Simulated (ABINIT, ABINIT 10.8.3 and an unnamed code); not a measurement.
# Excitons of LiBr (Fm-3m): kernels and approximations

Aim: the absorption spectrum of LiBr (Fm-3m) with electron-hole interaction, and what each part of the kernel does.

Program: ABINIT 10.8.3 and the unnamed code. Level of theory: PBE and many-body steps on it, plane waves. Results are calculated unless marked as measured.

## (1) Starting point

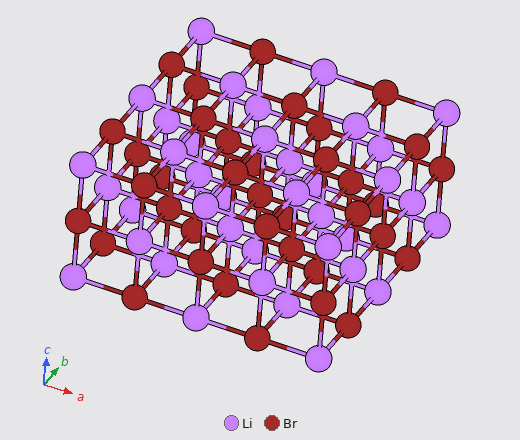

Start, viewed from a free direction; lithium purple, bromine red. 2×2×1 cells are drawn. This picture shows the conventional cell, with its axes. Some periodic images of atoms are drawn too.

As a file:

```cif
data_structure
_symmetry_space_group_name_H-M 'P 1'
_symmetry_Int_Tables_number 1
_cell_length_a 3.8900
_cell_length_b 3.8900
_cell_length_c 3.8900
_cell_angle_alpha 60.000
_cell_angle_beta 60.000
_cell_angle_gamma 60.000
_cell_volume 41.62
loop_
_atom_site_label
_atom_site_type_symbol
_atom_site_fract_x
_atom_site_fract_y
_atom_site_fract_z
_atom_site_occupancy
Li1 Li 0.00000 0.00000 0.00000 1
Br2 Br 0.50000 0.50000 0.50000 1
```

The cell and positions come from the Crystallography Open Database and are kept as given unless a step says otherwise.

## (2) Empty states on the mesh, 6×6×6 mesh, 176 bands

This step: ABINIT 10.8.3; DFT, PBE, plane waves, norm-conserving pseudopotentials.

The sums over transitions need many empty states on a uniform mesh; this step solves for them.

Contents of run.abi:

```
acell 3*1.0 Angstrom
rprim 
  0.000000000000 2.750650000000 2.750650000000
  2.750650000000 0.000000000000 2.750650000000
  2.750650000000 2.750650000000 0.000000000000
ntypat 2
znucl 3 35
natom 2
typat 1 2
xred 
  0.000000000000 0.000000000000 0.000000000000
  0.500000000000 0.500000000000 0.500000000000
pp_dirpath "pseudos"
pseudos "Li.upf, Br.upf"
ecut 33
ngkpt 6 6 6
nshiftk 1
shiftk 0 0 0
kptopt 1
chksymbreak 0
irdden 1
istwfk *1
nband 176
prtvol 0
optdriver 6
gwr_task "HDIAGO"
paral_kgb 0
occopt 1
indata_prefix "in"
outdata_prefix "out"
tmpdata_prefix "tmp"
```

Command:

```sh
OMP_NUM_THREADS=1 mpirun -n 8 abinit run.abi > log
```

Log:

```text
.Version 10.8.3 of ABINIT. v10.8.2 released Aug 2026.

 Symmetries : space group Fm -3 m (#225); Bravais cF (face-center cubic)
[... echo of the input left out ...]
== DATASET  1 ==================================================================
-   mpi_nproc: 8, omp_nthreads: 1 (-1 if OMP is not activated)

--- !DatasetInfo
iteration_state: {dtset: 1, }
dimensions: {natom: 2, nkpt: 16, mband: 176, nsppol: 1, nspinor: 1, nspden: 1, mpw: 2637, }
cutoff_energies: {ecut:  33.0, pawecutdg:  -1.0, }
[...]
Direct band gap semiconductor
 Fundamental gap:     4.938 (eV)
   VBM:     0.621 (eV) at k: [ 0.0000E+00,  0.0000E+00,  0.0000E+00]
   CBM:     5.559 (eV) at k: [ 0.0000E+00,  0.0000E+00,  0.0000E+00]
 Direct gap:         4.938 (eV) at k: [ 0.0000E+00,  0.0000E+00,  0.0000E+00]

== END DATASET(S) ==============================================================
================================================================================

 -outvars: echo values of variables after computation  --------
           etotal      0.0000000000E+00
            nband         176
             nkpt          16
          spgroup         225
 [... the other variables as echoed above ...]

 Calculation completed.
```

Wall time 17 s (8 MPI ranks of AMD EPYC 7R43, shared host); peak memory 3.3 GiB.

Numbers from this step:

```yaml
gap: 4.938 eV
k_of_the_valence_top: 0, 0, 0
k_of_the_conduction_bottom: 0, 0, 0
least_direct_gap: 4.938 eV
k_points_computed: 16
lowest_point_of_the_top_converged_band_above_the_valence_top: 132.1063 eV
```

On this mesh the gap is 4.938 eV.

The density comes from a self-consistent run that is not shown.

## (3) Screening, 6×6×6 mesh, 168 bands, screening to 209.5 eV

The RPA dielectric matrix is built and inverted for each q.

This step: RPA screening on PBE, plane waves, norm-conserving pseudopotentials.

run.abi: that of step 2 with these lines changed.

```diff
@@ -20,10 +20,11 @@
 chksymbreak 0
-irdden 1
 istwfk *1
-nband 176
-prtvol 0
-optdriver 6
-gwr_task "HDIAGO"
-paral_kgb 0
 occopt 1
+irdwfk 1
+optdriver 3
+nband 168
+ecuteps 7.7
+inclvkb 2
+awtr 1
+symchi 1
 indata_prefix "in"
```

Log:

```text
.Version 10.8.3 of ABINIT. v10.8.2 released Aug 2026.

 Symmetries : space group Fm -3 m (#225); Bravais cF (face-center cubic)
[... echo of the input left out ...]
== DATASET  1 ==================================================================
-   mpi_nproc: 8, omp_nthreads: 1 (-1 if OMP is not activated)

--- !DatasetInfo
iteration_state: {dtset: 1, }
dimensions: {natom: 2, nkpt: 16, mband: 168, nsppol: 1, nspinor: 1, nspden: 1, mpw: 2637, }
cutoff_energies: {ecut:  33.0, pawecutdg:  -1.0, }
[...]
--------------------------------------------------------------------------------
[... chi0 elements left out ...]
 For q-point:  0.000010 0.000020 0.000030
  dielectric constant =   3.1701
  dielectric constant without local fields =   3.7699

  Average fulfillment of the sum rule on Im[epsilon] for q-point    1 :     92.90  [%]
[... wings left out ...]
  q-point number  2        q = ( 0.166667, 0.000000, 0.000000) [r.l.u.]
--------------------------------------------------------------------------------
[... chi0 elements left out ...]
  Average fulfillment of the sum rule on Im[epsilon] for q-point    2 :     99.13  [%]

 [... 14 further q-points ...]
```

It took 54 s on 8 MPI ranks; peak memory 2.1 GiB.

Numbers from this step:

- ε∞ with local fields, on this mesh, along the program's q direction: 3.170
- the same without local fields: 3.770
- plasma frequency: 18.20 eV
- plane waves in the screening matrix: 283

Local fields lower ε∞ by 16 %.

## (4) Self-energy, 6×6×6 mesh, 168 bands, screening to 209.5 eV

The self-energy is evaluated for the states that the input lists, and the levels follow from it, in one-shot runs by the linearised quasiparticle equation.

This step: G0W0 on PBE, plane waves, norm-conserving pseudopotentials.

run.abi: that of step 3 with these lines changed.

```diff
@@ -23,8 +23,15 @@
 irdwfk 1
-optdriver 3
+optdriver 4
 nband 168
+gwcalctyp 0
+ecutsigx 33
+symsigma 1
+nkptgw 1
+kptgw 
+  0.0000000000 0.0000000000 0.0000000000
+bdgw 
+  3 9
 ecuteps 7.7
-inclvkb 2
-awtr 1
-symchi 1
+irdscr 1
+ppmodel 1
 indata_prefix "in"
```

Log:

```text
.Version 10.8.3 of ABINIT. v10.8.2 released Aug 2026.

 Symmetries : space group Fm -3 m (#225); Bravais cF (face-center cubic)
[... echo of the input left out ...]
== DATASET  1 ==================================================================
-   mpi_nproc: 8, omp_nthreads: 1 (-1 if OMP is not activated)

--- !DatasetInfo
iteration_state: {dtset: 1, }
dimensions: {natom: 2, nkpt: 16, mband: 168, nsppol: 1, nspinor: 1, nspden: 1, mpw: 2637, }
cutoff_energies: {ecut:  33.0, pawecutdg:  -1.0, }
[...]
7  11.140  -8.415  -3.746  -3.737   0.833  -0.201  -7.639   0.776  11.916
        8  11.140  -8.415  -3.746  -3.737   0.833  -0.201  -7.639   0.776  11.916
        9  11.140  -8.415  -3.746  -3.737   0.833  -0.201  -7.639   0.776  11.916

== END DATASET(S) ==============================================================
================================================================================

 -outvars: echo values of variables after computation  --------
           etotal      0.0000000000E+00
            nband         168
             nkpt          16
          spgroup         225
 [... the other variables as echoed above ...]

 Calculation completed.
```

It took 12 s on 8 MPI ranks; peak memory 2.1 GiB; 93 s of CPU time.

This step gave:

* G0W0 gap on the points computed: 7.106 eV
* starting gap on the mesh: 4.938 eV
* k of the valence top: 0, 0, 0
* k of the conduction bottom: 0, 0, 0
* least direct G0W0 gap on the computed points: 7.106 eV

The gap on the mesh goes from 4.94 eV to 7.11 eV, a correction of +2.17 eV.

The gap opens by 2.168 eV; the next steps shift the empty bands rigidly by 2.168 eV.

## (5) Excitons

Optical absorption needs the electron-hole interaction, solved here in a basis of vertical transitions on the mesh.

This step: Bethe-Salpeter equation on PBE with a scissors shift, plane waves, norm-conserving pseudopotentials.

run.abi: that of step 4 with these lines changed.

```diff
@@ -23,15 +23,17 @@
 irdwfk 1
-optdriver 4
-nband 168
-gwcalctyp 0
-ecutsigx 33
-symsigma 1
-nkptgw 1
-kptgw 
-  0.0000000000 0.0000000000 0.0000000000
-bdgw 
-  3 9
-ecuteps 7.7
+optdriver 99
+bs_calctype 1
+mbpt_sciss 2.168 eV
+bs_loband 3
+nband 8
+bs_exchange_term 1
+bs_coulomb_term 11
+bs_coupling 0
+bs_algorithm 1
+bs_freq_mesh 0 13 0.1 eV
+zcut 0.15 eV
+ecuteps 4
+ecutwfn 16.5
+inclvkb 2
 irdscr 1
-ppmodel 1
 indata_prefix "in"
```

Log:

```text
.Version 10.8.3 of ABINIT. v10.8.2 released Aug 2026.

 Symmetries : space group Fm -3 m (#225); Bravais cF (face-center cubic)
[... echo of the input left out ...]
== DATASET  1 ==================================================================
-   mpi_nproc: 8, omp_nthreads: 1 (-1 if OMP is not activated)

--- !DatasetInfo
iteration_state: {dtset: 1, }
dimensions: {natom: 2, nkpt: 16, mband: 8, nsppol: 1, nspinor: 1, nspden: 1, mpw: 934, }
cutoff_energies: {ecut:  16.5, pawecutdg:  -1.0, }
electrons: {nelect:   1.00000000E+01, charge:   0.00000000E+00, occopt:   1.00000000E+00, tsmear:   1.00000000E-02, }

 Exciton: Calculation of dielectric properties by solving the Bethe-Salpeter equation
 in frequency domain and reciprocal space on a transitions basis set.
 Based on a program developed by L. Reining, V. Olevano, F. Sottile,
 S. Albrecht, and G. Onida. Incorporated in ABINIT by M. Giantomassi.

.Using double precision arithmetic ; gwpc =  8

[... cell and pseudopotentials left out ...]
--------------------------------------------------------------------------------

 ==== K-mesh for the wavefunctions ====
 Number of points in the irreducible wedge :    16
[... list of points left out ...]
 Together with 48 symmetry operations and time-reversal symmetry
 yields   216 points in the full Brillouin Zone.

 ==== Q-mesh for the screening function ====
 Number of points in the irreducible wedge :    16
[... list of points left out ...]
 Together with 48 symmetry operations and time-reversal symmetry
 yields   216 points in the full Brillouin Zone.

 vcoul_init : cutoff-mode = AUXILIARY_FUNCTION
 q-points for optical limit:   1
     1)      0.000010    0.000020    0.000030
 setmesh: FFT mesh size selected  =    20x   20x   20
          total number of points  =         8000

 ==== Fundamental parameters for the solution of the Bethe-Salpeter equation: ====
 Algorithm: Direct diagonalization.
 Dimension of the v, W matrices,  npweps  = 113
 Cutoff for the wavefunctions,    npwwfn  = 893
 Number of k-points in the IBZ,   nkibz   = 16
 Highest empty band included,     nband   = 8
 === Spin UP ===
 Number of resonant transitions          1944
 Lowest occupied state                   3
 Highest occupied state                  5
 Lowest unoccupied state                 6
 Highest unoccupied state                8
 Minimum frequency [eV]           Emin    =   0.00
 Maximum frequency [eV]           Emax    =  13.00
 Frequency step [eV]              dE      =   0.10
 Lorentzian broadening [eV]       eta     =   0.15
 RPA L0 with KS energies and KS wavefunctions
 Scissors operator energy [eV] =          2.17
 Local fields effects (v term) included
 Excitonic effects (W term) included
 Full W_GG' included
 W is read from an external SCR file
 Resonant-only calculation (Hermitian case)

 Calculating epsilon_Macro(q-->0,w), along the following directions:
 q = (  0.955265  0.000000  0.000000) [r.l.u.]
 q = (  0.000000  0.955265  0.000000) [r.l.u.]
 q = (  0.000000  0.000000  0.955265) [r.l.u.]
 q = (  0.000000  0.827283  0.827283) [r.l.u.]
 q = (  0.827283  0.000000  0.827283) [r.l.u.]
 q = (  0.827283  0.827283  0.000000) [r.l.u.]
 Number of electrons calculated from density =    9.9947; Expected =   10.0000
 average of density, n =  0.035583
 r_s =    1.8861
 omega_plasma =   18.1960 [eV]

. Writing resonant excitonic Hamiltonian on file out_BSR; file size=   0.03 [Gb].
 Direct diagonalization of the resonant excitonic Hamiltonian, Matrix size= 1944
. Using LAPACK sequential version.
 Excitonic eigenvalues in eV up to n=   32
   6.41214   6.41589   6.41626   7.00511   7.03004   7.03208   7.29955   7.29985
   7.29986   7.30363   7.30365   7.32209   7.32622   7.32656   7.34658   7.34690
   7.36549   7.36550   7.36561   7.38890   7.39898   7.39939   7.40973   7.41059
   7.41075   7.43688   7.43688   7.58942   7.58963   7.62162   7.62990   7.63008

 First excitonic eigenvalue=    6.41 [eV]
 Last  excitonic eigenvalue=   16.08 [eV]

 GW  direct gap       7.11  0.00 [eV]
 EXC direct gap       6.41  0.00 [eV]
 EXC binding energy   0.69  0.00 [eV]

 Excitonic eigenvalues up to the GW energy gap [eV]
  1 (  6.41  0.00)
  2 (  6.42  0.00)
  3 (  6.42  0.00)
  4 (  7.01  0.00)
  5 (  7.03  0.00)
  6 (  7.03  0.00)

 Macroscopic dielectric function:
 omega [eV] <KS_RPA_nlf>  <GW_RPA_nlf>  <BSE>
   0.0000   3.3135   0.0000   2.8138   0.0000   3.0756   0.0000
   0.1000   3.3139   0.0012   2.8140   0.0005   3.0759   0.0009
   0.2000   3.3151   0.0024   2.8145   0.0011   3.0768   0.0018
   0.3000   3.3170   0.0036   2.8154   0.0016   3.0783   0.0026
   0.4000   3.3198   0.0047   2.8167   0.0022   3.0803   0.0035
   0.5000   3.3234   0.0060   2.8183   0.0027   3.0830   0.0044
   0.6000   3.3277   0.0072   2.8203   0.0033   3.0862   0.0053
   0.7000   3.3329   0.0084   2.8227   0.0039   3.0901   0.0062
   0.8000   3.3389   0.0097   2.8255   0.0044   3.0945   0.0072
   0.9000   3.3458   0.0110   2.8286   0.0050   3.0996   0.0081

 Writing KS-RPA macroscopic dielectric function without local fields to file: out_RPA_NLF_MDF
 Writing GW-RPA macroscopic dielectric function without local fields to file: out_GW_NLF_MDF
 Writing EXC Macroscopic dielectric function to file: out_EXC_MDF

== END DATASET(S) ==============================================================
================================================================================

 -outvars: echo values of variables after computation  --------
           etotal      0.0000000000E+00
            nband           8
             nkpt          16
          spgroup         225
 [... the other variables as echoed above ...]

 Calculation completed.
```

Run time: 37 s. Hardware: 8 MPI ranks; peak memory 0.77 GiB.

Numbers from this step:

| Property | Result |
| --- | --- |
| direct gap of the transition levels | 7.106 eV |
| transitions in the window | 1944 |
| first strong exciton (over a fiftieth of the strongest listed) | 6.412 eV |
| lowest state | 6.412 eV |
| binding of the lowest state below the direct gap | 0.6939 eV |
| Coulomb term of one mesh cell | 0.6204 eV |

The binding is 1.1 times the screened Coulomb term of one mesh cell (0.62 eV), so it is not shown settled.

The lowest state lies at 6.412 eV, 0.694 eV under the direct gap.

Lines within 3 meV are set at the lowest of them, and the highest group, which the list may cut short, is left out; lines within 3 meV are set at the lowest of them, and the highest group, which the list may cut short, is left out. Exciton lines, with heights relative to the strongest:

```
position (eV)  lines merged  oscillator strength, relative
        6.412             1                             21
        6.416             2                             37
        7.005             1                             58
        7.030             2                            100
        7.300             3                            0.0
        7.304             2                            0.0
        7.322             1                            0.0
```

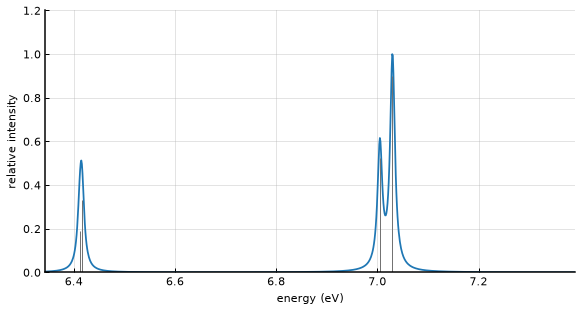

The exciton spectrum, broadened with Lorentzians of width 0.011 eV; bars mark the lines.

The ε₂ has structure finer than the step of the table below, so its rows give means over 0.5 eV, whole bins alone (the curve runs from 0 to 13 eV). Peaks (eV: height): BSE 6.40: 4.62, 7.00: 11.1, 8.40: 5.52, 10.10: 5.75; no electron-hole interaction 8.00: 3.98, 9.70: 9.08, 11.00: 9.33, 11.60: 8.12; Kohn-Sham, no shift 5.90: 3.94, 7.50: 9.23, 8.80: 9.41, 9.50: 8.04.

Mean over the three Cartesian directions of q; broadening 0.15 eV; transition window only. Limits: finite bands, cutoff and mesh; no spin-orbit coupling; exciton not shown settled in the k mesh. The ε₂ by photon energy; means over each step:

```
photon energy (eV)      BSE  no electron-hole interaction  Kohn-Sham, no shift
               0.5  0.00445                       0.00274              0.00599
               1.0  0.00915                       0.00560               0.0123
               1.5   0.0143                       0.00862               0.0195
               2.0   0.0203                        0.0119               0.0280
               2.5   0.0276                        0.0157               0.0388
               3.0   0.0370                        0.0202               0.0536
               3.5   0.0498                        0.0257               0.0759
               4.0   0.0683                        0.0325                0.116
               4.5   0.0982                        0.0415                0.240
               5.0    0.153                        0.0539                0.634
               5.5    0.287                        0.0724                 1.36
               6.0     1.00                         0.104                 3.47
               6.5     3.51                         0.177                 3.35
               7.0     7.31                         0.553                 6.03
               7.5     3.38                         0.783                 7.08
               8.0     3.66                          3.25                 3.62
               8.5     4.69                          2.87                 7.02
               9.0     3.62                          5.46                 7.28
               9.5     2.86                          7.03                 6.94
              10.0     5.23                          4.31                 4.26
              10.5     4.47                          5.63                 2.48
              11.0     4.72                          8.09                 1.50
              11.5     4.52                          6.85                 1.02
              12.0     3.10                          5.21                0.520
              12.5     1.82                          2.83                0.222
```

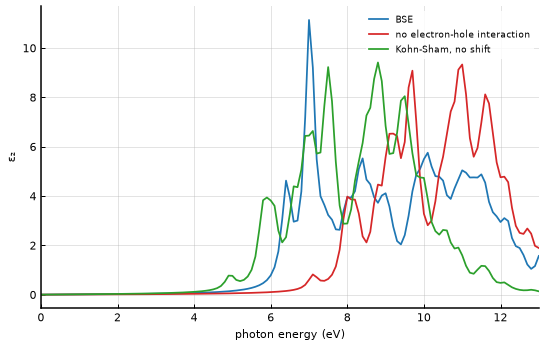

ε₂, plotted against photon energy.

[end of part 1 of 3]

[Paths, hosts, dates, memory and timing lines, banners, echoed tables and standing remarks are left out of the program output.]

[Logs are printed without paths, hosts, clocks, repeated set-up lines and the standing remarks that a program may print on its own settings, such as how far it seeks lower states.]

[Runs of the session that timed out or met a known fault of the program may be left out.]

[Hosts, paths, dates, database ids (printed as entryN), source tags and the programs' standing remarks are cut or masked in the printed files.]

[G0W0 gaps are taken among the corrected bands and points alone; a level outside them can change the order at an edge.]

[Where the unnamed code stands beside ABINIT at settings called matched, ABINIT's density can come from a denser mesh and the files from another edition; pairs whose starting gaps differed by over 0.03 eV were left out, so agreement reads better than it is.]
